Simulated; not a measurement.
# A sum rule for RbBr

RbBr, cubic, space group Fm3̄m (No. 225), a = 6.854 Å. The response was computed with PBE, for independent particles, on a mesh of 8 × 8 × 8 k-points, with Gaussian lines of 0.25 eV full width.

By the Kramers–Kronig relation, ε₂ at all energies fixes ε₁ at zero, which with the ions held still is ε∞.

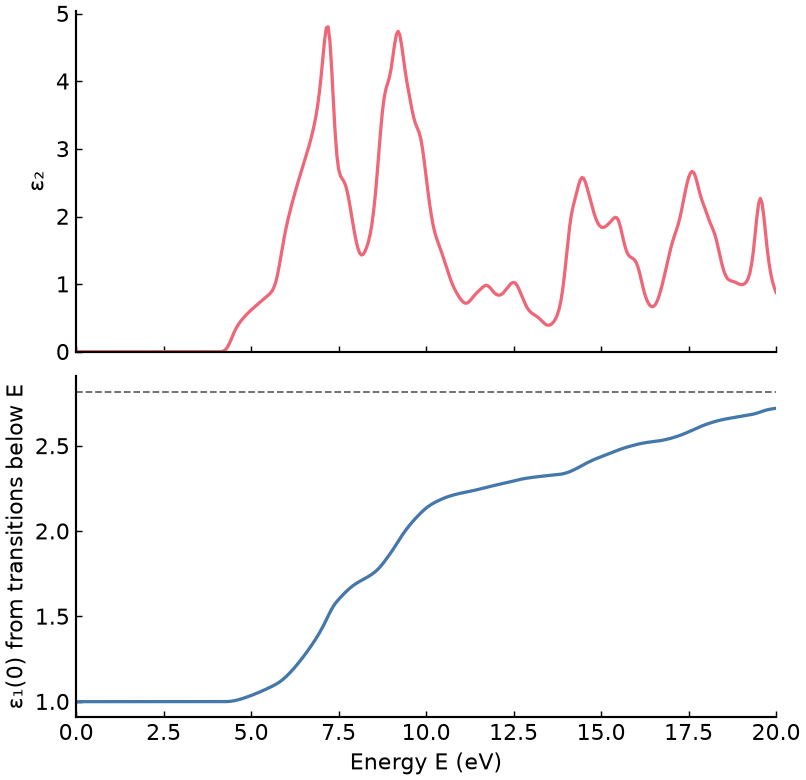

The lower curve adds up the transitions by ε₁(0) = 1 + (2/π) ∫ ε₂(E)/E dE, from zero to the energy on the axis. The dashed line marks where the run's own curve of ε₁ starts, 2.82. Half of what exceeds 1 is reached at 9.1 eV; transitions above 12 eV add 0.55. The integral ends at 2.72, so a small part comes from transitions beyond the plot. Weighted with E instead of 1/E, the same integral counts electrons: up to 20 eV it comes to 11.8 electrons for each RbBr.

Without local fields ε∞ as a rule comes out larger than with them. The attraction between electron and hole is left out; with a gap this wide it binds excitons that shape the first part of a measured spectrum. Since PBE tends to underestimate gaps, a measured ε∞ is probably lower.

Run time: 3.1 s on 4 threads of Intel Xeon 6975P-C (Granite Rapids), shared host (SCF and optical response, PBE, RbBr, 2 atoms, k-mesh 6×6×6, cutoff 420 eV, dense mesh 8×8×8).
